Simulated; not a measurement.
# Heat capacity of RaF₂ from its phonons

RaF₂ in the cubic space group Fm3̄m, with a = 6.368 Å. The phonons behind the curve were computed with PBEsol from force constants that density-functional perturbation theory gave on 4 × 4 × 4 wavevectors (a plane-wave cutoff of 540 eV and 8 × 8 × 8 k-points).

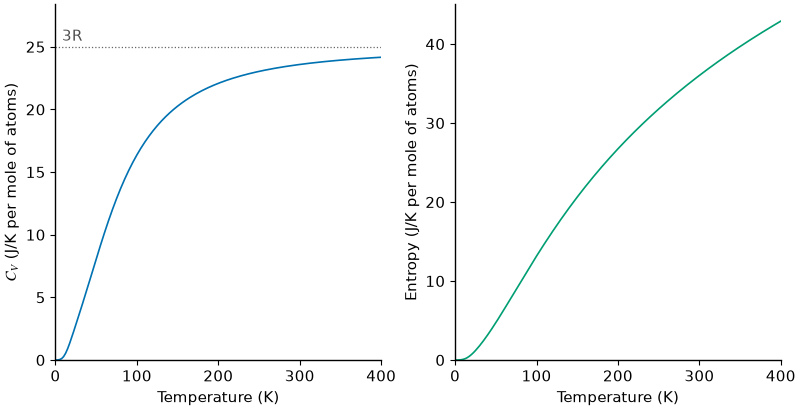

At 300 K the heat capacity is 23.6 J/K per mole of atoms, 95 % of the classical 3R = 24.9. It passes half of the classical value at 73 K. The highest phonon frequency is 304 cm⁻¹, which corresponds to 438 K: far below that temperature the stiffest modes are hardly excited. The vibrational entropy at 300 K is 36.0 J/K per mole of atoms. All of this is harmonic, at constant volume.

Cost of the run (DFPT phonons, PBEsol, RaF2, 3 atoms, k-mesh 8×8×8, cutoff 540 eV, q-mesh 4×4×4): 83 s of wall time on 8 threads of Intel Xeon 6975P-C (Granite Rapids), shared host.
